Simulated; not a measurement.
# AlLiH (doublet): B3LYP, r2SCANh, r2SCAN0 over a scan of the scale of all distances, cc-pVDZ

Aim: run AlLiH (doublet) with these functionals over a scan of the scale of all distances, and hold them against the top wave-function level at the same points.

Program: an electronic-structure code, Gaussian basis. Level of theory: cc-pVDZ, all electrons in the functionals. These are calculated values, not measurements.

The runs, in order: B3LYP, r2SCANh, r2SCAN0, at 0.892; 1.000; 1.106; 1.321; 1.522; 1.717; 1.996; 2.442.

26 further runs of the same task are left out: 16 for a known fault of the program, 8 that didn't finish, 2 set aside as unsound or not needed. Runs told in other sessions of the task aren't counted.

### Step 1. The geometry

The geometry derives from a PBE0/def2-TZVP stationary point (not a proven minimum). All distances are scaled together.

3 atoms, charge 0, spin multiplicity 2.

Atoms are counted from 1 here; the program's logs count them from 0.

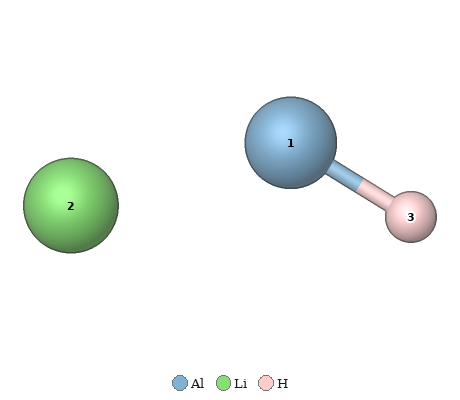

The structure; aluminium light blue, lithium green, hydrogen pink; atoms are numbered from 1 in the order of the file.

Geometry (Å):

```xyz
3

Al    0.0000   -0.0832    0.4864
Li    0.0000    0.1774   -2.1374
H     0.0000    1.0048    1.6984
```

No dispersion term is added. B3LYP takes the VWN-RPA correlation.

The geometry shown and the zero of energy belong to the point 1.000. The yardstick, FCI, and other wave-function levels (R restricted, U unrestricted, valence and pair active spaces) come from earlier runs.

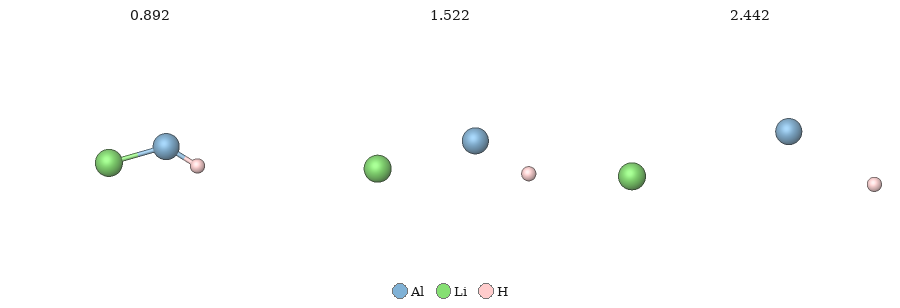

Three points of the scan; sticks are drawn by distance.

### Step 2. B3LYP, 0.892

in.yaml reads:

```yaml
crystal:
  periodic: [false, false, false]
  atoms:
    - {symbol: Al, position_ang: [0.000000, -0.074193, 0.433866]}
    - {symbol: Li, position_ang: [0.000000, 0.158248, -1.906555]}
    - {symbol: H, position_ang: [0.000000, 0.896324, 1.514995]}
basis:
  gaussian: {orbitals: cc-pVDZ}
magnetization: {spin_polarized: true, initial_magnetization: 1}
hamiltonian: {xc: {name: B3LYP}}
```

On the command line:

```console
$ dft run in.yaml --threads 1 --pin off --events-out ev --progress --plain --max-ram 2393MiB
```

The program printed:

```text
Functional definition: B3LYP
  name "B3LYP"
  cite "Stephens, Devlin, Chabalowski & Frisch, J. Phys. Chem. 98, 11623 (1994) doi:10.1021/j100096a001"
  cite "Becke, Phys. Rev. A 38, 3098 (1988) doi:10.1103/PhysRevA.38.3098"
  cite "Lee, Yang & Parr, Phys. Rev. B 37, 785 (1988) doi:10.1103/PhysRevB.37.785"
  cite "Vosko, Wilk & Nusair, Can. J. Phys. 58, 1200 (1980) doi:10.1139/p80-159"
  parameter a0 = 0.2
  parameter ax = 0.72
  parameter ac = 0.81
  exchange = (1 - a0 - ax)*slater_x + ax*b88_x + a0*exact_x
  correlation = (1 - ac)*vwn_rpa_c + ac*lyp_c
354 factors; integrals over basis functions are off by at most 9.7e-4 eV
mean field evaluation 1: about -6815.5601 eV, gradient 8.4e0 eV
mean field evaluation 2: about -6815.9833 eV, gradient 5.6e0 eV
mean field evaluation 4: about -6816.4328 eV, gradient 6.9e-1 eV
mean field evaluation 8: about -6816.4605 eV, gradient 5.5e-2 eV
mean field evaluation 16: about -6816.4606 eV, gradient 9.3e-5 eV
mean field evaluation 32: about -6816.1835 eV, gradient 2.5e-1 eV
mean field -6816.46058656 eV, -250.5003061930 hartree, gradient 1.3e-5 eV, S^2 0.758125; 7 other end points of the search recorded, 0 dependent functions left out
reference -6816.46079819 eV, -250.5003139705 hartree; 9, 8 occupied and 28, 29 virtual orbitals, 354 factors
Total energy: -6816.46079819 eV, -250.5003139705 hartree
```

Run time: 2.6 s. Hardware: 1 thread of Intel Xeon at 2.60GHz, shared host.

From the report: ⟨S²⟩ of the determinant 0.758 (pure doublet: 0.75).

### Step 3. B3LYP, 1.000

in.yaml reads:

```yaml
crystal:
  periodic: [false, false, false]
  atoms:
    - {symbol: Al, position_ang: [0.000000, -0.083176, 0.486397]}
    - {symbol: Li, position_ang: [0.000000, 0.177408, -2.137393]}
    - {symbol: H, position_ang: [0.000000, 1.004847, 1.698425]}
basis:
  gaussian: {orbitals: cc-pVDZ}
magnetization: {spin_polarized: true, initial_magnetization: 1}
hamiltonian: {xc: {name: B3LYP}}
```

Same command.

The program printed (excerpt; [...] marks lines left out):

```text
Functional definition: B3LYP
  name "B3LYP"
  cite "Stephens, Devlin, Chabalowski & Frisch, J. Phys. Chem. 98, 11623 (1994) doi:10.1021/j100096a001"
  cite "Becke, Phys. Rev. A 38, 3098 (1988) doi:10.1103/PhysRevA.38.3098"
  cite "Lee, Yang & Parr, Phys. Rev. B 37, 785 (1988) doi:10.1103/PhysRevB.37.785"
  cite "Vosko, Wilk & Nusair, Can. J. Phys. 58, 1200 (1980) doi:10.1139/p80-159"
[...]
354 factors; integrals over basis functions are off by at most 1.1e-3 eV
[...]
mean field -6816.83011133 eV, -250.5138859781 hartree, gradient 2.4e-5 eV, S^2 0.758377; 5 other end points of the search recorded, 0 dependent functions left out
reference -6816.83032454 eV, -250.5138938132 hartree; 9, 8 occupied and 28, 29 virtual orbitals, 354 factors
Total energy: -6816.83032454 eV, -250.5138938132 hartree
```

Run time: 2.4 s. Hardware: 1 thread of Intel Xeon at 2.60GHz, shared host.

From the report: ⟨S²⟩ of the determinant 0.758 (pure doublet: 0.75).

### Step 4. B3LYP, 1.106

in.yaml reads:

```yaml
crystal:
  periodic: [false, false, false]
  atoms:
    - {symbol: Al, position_ang: [0.000000, -0.091993, 0.537955]}
    - {symbol: Li, position_ang: [0.000000, 0.196213, -2.363957]}
    - {symbol: H, position_ang: [0.000000, 1.111361, 1.878458]}
basis:
  gaussian: {orbitals: cc-pVDZ}
magnetization: {spin_polarized: true, initial_magnetization: 1}
hamiltonian: {xc: {name: B3LYP}}
```

Same command.

The program printed (excerpt; [...] marks lines left out):

```text
Functional definition: B3LYP
  name "B3LYP"
  cite "Stephens, Devlin, Chabalowski & Frisch, J. Phys. Chem. 98, 11623 (1994) doi:10.1021/j100096a001"
  cite "Becke, Phys. Rev. A 38, 3098 (1988) doi:10.1103/PhysRevA.38.3098"
  cite "Lee, Yang & Parr, Phys. Rev. B 37, 785 (1988) doi:10.1103/PhysRevB.37.785"
  cite "Vosko, Wilk & Nusair, Can. J. Phys. 58, 1200 (1980) doi:10.1139/p80-159"
[...]
354 factors; integrals over basis functions are off by at most 1.2e-3 eV
[...]
mean field -6816.67116574 eV, -250.5080448354 hartree, gradient 3.1e-5 eV, S^2 0.759049; 7 other end points of the search recorded, 0 dependent functions left out
reference -6816.67138006 eV, -250.5080527113 hartree; 9, 8 occupied and 28, 29 virtual orbitals, 354 factors
Total energy: -6816.67138006 eV, -250.5080527113 hartree
```

It took 3.4 s on 1 thread of Intel Xeon at 2.60GHz, shared host.

From the report: ⟨S²⟩ of the determinant 0.759 (pure doublet: 0.75).

From 1.000: +3.7 kcal/mol.

### Step 5. B3LYP, 1.321

in.yaml reads:

```yaml
crystal:
  periodic: [false, false, false]
  atoms:
    - {symbol: Al, position_ang: [0.000000, -0.109875, 0.642530]}
    - {symbol: Li, position_ang: [0.000000, 0.234356, -2.823496]}
    - {symbol: H, position_ang: [0.000000, 1.327403, 2.243619]}
basis:
  gaussian: {orbitals: cc-pVDZ}
magnetization: {spin_polarized: true, initial_magnetization: 1}
hamiltonian: {xc: {name: B3LYP}}
```

Launched as before.

The program printed (excerpt; [...] marks lines left out):

```text
Functional definition: B3LYP
  name "B3LYP"
  cite "Stephens, Devlin, Chabalowski & Frisch, J. Phys. Chem. 98, 11623 (1994) doi:10.1021/j100096a001"
  cite "Becke, Phys. Rev. A 38, 3098 (1988) doi:10.1103/PhysRevA.38.3098"
  cite "Lee, Yang & Parr, Phys. Rev. B 37, 785 (1988) doi:10.1103/PhysRevB.37.785"
  cite "Vosko, Wilk & Nusair, Can. J. Phys. 58, 1200 (1980) doi:10.1139/p80-159"
[...]
354 factors; integrals over basis functions are off by at most 1.3e-3 eV
[...]
mean field -6815.86481737 eV, -250.4784120792 hartree, gradient 4.8e-5 eV, S^2 0.759282; 6 other end points of the search recorded, 0 dependent functions left out
reference -6815.86503971 eV, -250.4784202501 hartree; 9, 8 occupied and 28, 29 virtual orbitals, 354 factors
Total energy: -6815.86503971 eV, -250.4784202501 hartree
```

It took 2.9 s on 1 thread of Intel Xeon at 2.60GHz, shared host.

From the report: ⟨S²⟩ of the determinant 0.759 (pure doublet: 0.75).

From 1.000: +22.3 kcal/mol.

### Step 6. B3LYP, 1.522

in.yaml reads:

```yaml
crystal:
  periodic: [false, false, false]
  atoms:
    - {symbol: Al, position_ang: [0.000000, -0.126594, 0.740296]}
    - {symbol: Li, position_ang: [0.000000, 0.270015, -3.253112]}
    - {symbol: H, position_ang: [0.000000, 1.529377, 2.585003]}
basis:
  gaussian: {orbitals: cc-pVDZ}
magnetization: {spin_polarized: true, initial_magnetization: 1}
hamiltonian: {xc: {name: B3LYP}}
```

Launched as before.

The program printed (excerpt; [...] marks lines left out):

```text
Functional definition: B3LYP
  name "B3LYP"
  cite "Stephens, Devlin, Chabalowski & Frisch, J. Phys. Chem. 98, 11623 (1994) doi:10.1021/j100096a001"
  cite "Becke, Phys. Rev. A 38, 3098 (1988) doi:10.1103/PhysRevA.38.3098"
  cite "Lee, Yang & Parr, Phys. Rev. B 37, 785 (1988) doi:10.1103/PhysRevB.37.785"
  cite "Vosko, Wilk & Nusair, Can. J. Phys. 58, 1200 (1980) doi:10.1139/p80-159"
[...]
354 factors; integrals over basis functions are off by at most 9.3e-4 eV
[...]
mean field -6815.08671688 eV, -250.4498174137 hartree, gradient 5.4e-5 eV, S^2 0.756635; 10 other end points of the search recorded, 0 dependent functions left out
reference -6815.08694456 eV, -250.4498257806 hartree; 9, 8 occupied and 28, 29 virtual orbitals, 354 factors
Total energy: -6815.08694456 eV, -250.4498257806 hartree
```

It took 4.1 s on 1 thread of Intel Xeon at 2.60GHz, shared host.

From the report: ⟨S²⟩ of the determinant 0.757 (pure doublet: 0.75).

From 1.000: +40.2 kcal/mol.

### Step 7. B3LYP, 1.717

in.yaml reads:

```yaml
crystal:
  periodic: [false, false, false]
  atoms:
    - {symbol: Al, position_ang: [0.000000, -0.142813, 0.835143]}
    - {symbol: Li, position_ang: [0.000000, 0.304610, -3.669904]}
    - {symbol: H, position_ang: [0.000000, 1.725322, 2.916195]}
basis:
  gaussian: {orbitals: cc-pVDZ}
magnetization: {spin_polarized: true, initial_magnetization: 1}
hamiltonian: {xc: {name: B3LYP}}
```

Same command.

The program printed (excerpt; [...] marks lines left out):

```text
Functional definition: B3LYP
  name "B3LYP"
  cite "Stephens, Devlin, Chabalowski & Frisch, J. Phys. Chem. 98, 11623 (1994) doi:10.1021/j100096a001"
  cite "Becke, Phys. Rev. A 38, 3098 (1988) doi:10.1103/PhysRevA.38.3098"
  cite "Lee, Yang & Parr, Phys. Rev. B 37, 785 (1988) doi:10.1103/PhysRevB.37.785"
  cite "Vosko, Wilk & Nusair, Can. J. Phys. 58, 1200 (1980) doi:10.1139/p80-159"
[...]
354 factors; integrals over basis functions are off by at most 6.1e-4 eV
[...]
mean field -6814.43360132 eV, -250.4258158595 hartree, gradient 1.5e-5 eV, S^2 0.775425; 10 other end points of the search recorded, 0 dependent functions left out
reference -6814.43383774 eV, -250.4258245479 hartree; 9, 8 occupied and 28, 29 virtual orbitals, 354 factors
Total energy: -6814.43383774 eV, -250.4258245479 hartree
```

Wall time 5.5 s (1 thread of Intel Xeon at 2.60GHz, shared host).

From the report: ⟨S²⟩ of the determinant 0.775 (pure doublet: 0.75).

From 1.000: +55.3 kcal/mol.

### Step 8. B3LYP, 1.996

in.yaml reads:

```yaml
crystal:
  periodic: [false, false, false]
  atoms:
    - {symbol: Al, position_ang: [0.000000, -0.166019, 0.970848]}
    - {symbol: Li, position_ang: [0.000000, 0.354106, -4.266237]}
    - {symbol: H, position_ang: [0.000000, 2.005675, 3.390056]}
basis:
  gaussian: {orbitals: cc-pVDZ}
magnetization: {spin_polarized: true, initial_magnetization: 1}
hamiltonian: {xc: {name: B3LYP}}
```

The command is unchanged.

The program printed (excerpt; [...] marks lines left out):

```text
Functional definition: B3LYP
  name "B3LYP"
  cite "Stephens, Devlin, Chabalowski & Frisch, J. Phys. Chem. 98, 11623 (1994) doi:10.1021/j100096a001"
  cite "Becke, Phys. Rev. A 38, 3098 (1988) doi:10.1103/PhysRevA.38.3098"
  cite "Lee, Yang & Parr, Phys. Rev. B 37, 785 (1988) doi:10.1103/PhysRevB.37.785"
  cite "Vosko, Wilk & Nusair, Can. J. Phys. 58, 1200 (1980) doi:10.1139/p80-159"
[...]
356 factors; integrals over basis functions are off by at most 3.3e-4 eV
[...]
mean field -6813.78017364 eV, -250.4018028353 hartree, gradient 4.7e-6 eV, S^2 1.150395; 17 other end points of the search recorded, 0 dependent functions left out
reference -6813.78042929 eV, -250.4018122301 hartree; 9, 8 occupied and 28, 29 virtual orbitals, 356 factors
Total energy: -6813.78042929 eV, -250.4018122301 hartree
```

Run time: 10 s. Hardware: 1 thread of Intel Xeon at 2.60GHz, shared host.

From the report: ⟨S²⟩ of the determinant 1.150 (pure doublet: 0.75).

From 1.000: +70.3 kcal/mol.

### Step 9. B3LYP, 2.442

in.yaml reads:

```yaml
crystal:
  periodic: [false, false, false]
  atoms:
    - {symbol: Al, position_ang: [0.000000, -0.203116, 1.187781]}
    - {symbol: Li, position_ang: [0.000000, 0.433230, -5.219514]}
    - {symbol: H, position_ang: [0.000000, 2.453837, 4.147553]}
basis:
  gaussian: {orbitals: cc-pVDZ}
magnetization: {spin_polarized: true, initial_magnetization: 1}
hamiltonian: {xc: {name: B3LYP}}
```

The command is unchanged.

The program printed (excerpt; [...] marks lines left out):

```text
Functional definition: B3LYP
  name "B3LYP"
  cite "Stephens, Devlin, Chabalowski & Frisch, J. Phys. Chem. 98, 11623 (1994) doi:10.1021/j100096a001"
  cite "Becke, Phys. Rev. A 38, 3098 (1988) doi:10.1103/PhysRevA.38.3098"
  cite "Lee, Yang & Parr, Phys. Rev. B 37, 785 (1988) doi:10.1103/PhysRevB.37.785"
  cite "Vosko, Wilk & Nusair, Can. J. Phys. 58, 1200 (1980) doi:10.1139/p80-159"
[...]
357 factors; integrals over basis functions are off by at most 2.2e-4 eV
[...]
mean field -6813.31469390 eV, -250.3846967701 hartree, gradient 6.4e-6 eV, S^2 1.502625; 14 other end points of the search recorded, 0 dependent functions left out
reference -6813.31498507 eV, -250.3847074704 hartree; 9, 8 occupied and 28, 29 virtual orbitals, 357 factors
Total energy: -6813.31498507 eV, -250.3847074704 hartree
```

Wall time 9.5 s (1 thread of Intel Xeon at 2.60GHz, shared host).

From the report: ⟨S²⟩ of the determinant 1.503 (pure doublet: 0.75). The determinant of B3LYP (⟨S²⟩ 1.50) is far from a pure spin state, so its energy mixes those of several spin states; that is harmless only where they are near-degenerate.

From 1.000: +81.1 kcal/mol.

### Step 10. r2SCANh, 0.892

in.yaml reads:

```yaml
crystal:
  periodic: [false, false, false]
  atoms:
    - {symbol: Al, position_ang: [0.000000, -0.074193, 0.433866]}
    - {symbol: Li, position_ang: [0.000000, 0.158248, -1.906555]}
    - {symbol: H, position_ang: [0.000000, 0.896324, 1.514995]}
basis:
  gaussian: {orbitals: cc-pVDZ}
magnetization: {spin_polarized: true, initial_magnetization: 1}
hamiltonian: {xc: {name: r2SCANh}}
```

Launched as before.

The program printed (excerpt; [...] marks lines left out):

```text
Functional definition: r2SCANh
  name "r2SCANh"
  cite "Bursch, Neugebauer, Ehlert & Grimme, J. Chem. Phys. 156, 134105 (2022) doi:10.1063/5.0086040"
  cite "Furness, Kaplan, Ning, Perdew & Sun, J. Phys. Chem. Lett. 11, 8208 (2020) doi:10.1021/acs.jpclett.0c02405"
  cite "Furness, Kaplan, Ning, Perdew & Sun, J. Phys. Chem. Lett. 11, 9248 (2020) doi:10.1021/acs.jpclett.0c03077"
  parent r2scan
[...]
354 factors; integrals over basis functions are off by at most 9.7e-4 eV
[...]
mean field -6814.63404473 eV, -250.4331820189 hartree, gradient 1.6e-5 eV, S^2 0.768449; 5 other end points of the search recorded, 0 dependent functions left out
reference -6814.63407818 eV, -250.4331832482 hartree; 9, 8 occupied and 28, 29 virtual orbitals, 354 factors
Total energy: -6814.63407818 eV, -250.4331832482 hartree
```

It took 4.6 s on 1 thread of Intel Xeon at 2.60GHz, shared host.

From the report: ⟨S²⟩ of the determinant 0.768 (pure doublet: 0.75).

### Step 11. r2SCANh, 1.000

in.yaml reads:

```yaml
crystal:
  periodic: [false, false, false]
  atoms:
    - {symbol: Al, position_ang: [0.000000, -0.083176, 0.486397]}
    - {symbol: Li, position_ang: [0.000000, 0.177408, -2.137393]}
    - {symbol: H, position_ang: [0.000000, 1.004847, 1.698425]}
basis:
  gaussian: {orbitals: cc-pVDZ}
magnetization: {spin_polarized: true, initial_magnetization: 1}
hamiltonian: {xc: {name: r2SCANh}}
```

The command is unchanged.

The program printed (excerpt; [...] marks lines left out):

```text
Functional definition: r2SCANh
  name "r2SCANh"
  cite "Bursch, Neugebauer, Ehlert & Grimme, J. Chem. Phys. 156, 134105 (2022) doi:10.1063/5.0086040"
  cite "Furness, Kaplan, Ning, Perdew & Sun, J. Phys. Chem. Lett. 11, 8208 (2020) doi:10.1021/acs.jpclett.0c02405"
  cite "Furness, Kaplan, Ning, Perdew & Sun, J. Phys. Chem. Lett. 11, 9248 (2020) doi:10.1021/acs.jpclett.0c03077"
  parent r2scan
[...]
354 factors; integrals over basis functions are off by at most 1.1e-3 eV
[...]
mean field -6815.00522096 eV, -250.4468224939 hartree, gradient 4.7e-6 eV, S^2 0.768594; 7 other end points of the search recorded, 0 dependent functions left out
reference -6815.00525280 eV, -250.4468236638 hartree; 9, 8 occupied and 28, 29 virtual orbitals, 354 factors
Total energy: -6815.00525280 eV, -250.4468236638 hartree
```

It took 4.6 s on 1 thread of Intel Xeon at 2.60GHz, shared host.

From the report: ⟨S²⟩ of the determinant 0.769 (pure doublet: 0.75).

### Step 12. r2SCANh, 1.106

in.yaml reads:

```yaml
crystal:
  periodic: [false, false, false]
  atoms:
    - {symbol: Al, position_ang: [0.000000, -0.091993, 0.537955]}
    - {symbol: Li, position_ang: [0.000000, 0.196213, -2.363957]}
    - {symbol: H, position_ang: [0.000000, 1.111361, 1.878458]}
basis:
  gaussian: {orbitals: cc-pVDZ}
magnetization: {spin_polarized: true, initial_magnetization: 1}
hamiltonian: {xc: {name: r2SCANh}}
```

The command is unchanged.

The program printed (excerpt; [...] marks lines left out):

```text
Functional definition: r2SCANh
  name "r2SCANh"
  cite "Bursch, Neugebauer, Ehlert & Grimme, J. Chem. Phys. 156, 134105 (2022) doi:10.1063/5.0086040"
  cite "Furness, Kaplan, Ning, Perdew & Sun, J. Phys. Chem. Lett. 11, 8208 (2020) doi:10.1021/acs.jpclett.0c02405"
  cite "Furness, Kaplan, Ning, Perdew & Sun, J. Phys. Chem. Lett. 11, 9248 (2020) doi:10.1021/acs.jpclett.0c03077"
  parent r2scan
[...]
354 factors; integrals over basis functions are off by at most 1.2e-3 eV
[...]
mean field -6814.81917863 eV, -250.4399855644 hartree, gradient 2.6e-5 eV, S^2 0.769200; 8 other end points of the search recorded, 0 dependent functions left out
reference -6814.81920902 eV, -250.4399866811 hartree; 9, 8 occupied and 28, 29 virtual orbitals, 354 factors
Total energy: -6814.81920902 eV, -250.4399866811 hartree
```

Run time: 5.5 s. Hardware: 1 thread of Intel Xeon at 2.60GHz, shared host.

From the report: ⟨S²⟩ of the determinant 0.769 (pure doublet: 0.75).

From 1.000: +4.3 kcal/mol.

### Step 13. r2SCANh, 1.321

in.yaml reads:

```yaml
crystal:
  periodic: [false, false, false]
  atoms:
    - {symbol: Al, position_ang: [0.000000, -0.109875, 0.642530]}
    - {symbol: Li, position_ang: [0.000000, 0.234356, -2.823496]}
    - {symbol: H, position_ang: [0.000000, 1.327403, 2.243619]}
basis:
  gaussian: {orbitals: cc-pVDZ}
magnetization: {spin_polarized: true, initial_magnetization: 1}
hamiltonian: {xc: {name: r2SCANh}}
```

Launched as before.

The program printed (excerpt; [...] marks lines left out):

```text
Functional definition: r2SCANh
  name "r2SCANh"
  cite "Bursch, Neugebauer, Ehlert & Grimme, J. Chem. Phys. 156, 134105 (2022) doi:10.1063/5.0086040"
  cite "Furness, Kaplan, Ning, Perdew & Sun, J. Phys. Chem. Lett. 11, 8208 (2020) doi:10.1021/acs.jpclett.0c02405"
  cite "Furness, Kaplan, Ning, Perdew & Sun, J. Phys. Chem. Lett. 11, 9248 (2020) doi:10.1021/acs.jpclett.0c03077"
  parent r2scan
[...]
354 factors; integrals over basis functions are off by at most 1.3e-3 eV
[...]
mean field -6813.93871145 eV, -250.4076289922 hartree, gradient 4.0e-5 eV, S^2 0.773902; 5 other end points of the search recorded, 0 dependent functions left out
reference -6813.93874027 eV, -250.4076300513 hartree; 9, 8 occupied and 28, 29 virtual orbitals, 354 factors
Total energy: -6813.93874027 eV, -250.4076300513 hartree
```

It took 7 s on 1 thread of Intel Xeon at 2.60GHz, shared host.

From the report: ⟨S²⟩ of the determinant 0.774 (pure doublet: 0.75).

From 1.000: +24.6 kcal/mol.

### Step 14. r2SCANh, 1.522

in.yaml reads:

```yaml
crystal:
  periodic: [false, false, false]
  atoms:
    - {symbol: Al, position_ang: [0.000000, -0.126594, 0.740296]}
    - {symbol: Li, position_ang: [0.000000, 0.270015, -3.253112]}
    - {symbol: H, position_ang: [0.000000, 1.529377, 2.585003]}
basis:
  gaussian: {orbitals: cc-pVDZ}
magnetization: {spin_polarized: true, initial_magnetization: 1}
hamiltonian: {xc: {name: r2SCANh}}
```

The command is unchanged.

The program printed (excerpt; [...] marks lines left out):

```text
Functional definition: r2SCANh
  name "r2SCANh"
  cite "Bursch, Neugebauer, Ehlert & Grimme, J. Chem. Phys. 156, 134105 (2022) doi:10.1063/5.0086040"
  cite "Furness, Kaplan, Ning, Perdew & Sun, J. Phys. Chem. Lett. 11, 8208 (2020) doi:10.1021/acs.jpclett.0c02405"
  cite "Furness, Kaplan, Ning, Perdew & Sun, J. Phys. Chem. Lett. 11, 9248 (2020) doi:10.1021/acs.jpclett.0c03077"
  parent r2scan
[...]
354 factors; integrals over basis functions are off by at most 9.3e-4 eV
[...]
mean field -6813.09497644 eV, -250.3766223024 hartree, gradient 3.7e-5 eV, S^2 0.768473; 10 other end points of the search recorded, 0 dependent functions left out
reference -6813.09500483 eV, -250.3766233457 hartree; 9, 8 occupied and 28, 29 virtual orbitals, 354 factors
Total energy: -6813.09500483 eV, -250.3766233457 hartree
```

It took 8.5 s on 1 thread of Intel Xeon at 2.60GHz, shared host.

From the report: ⟨S²⟩ of the determinant 0.768 (pure doublet: 0.75).

From 1.000: +44.1 kcal/mol.

[end of part 1 of 2]
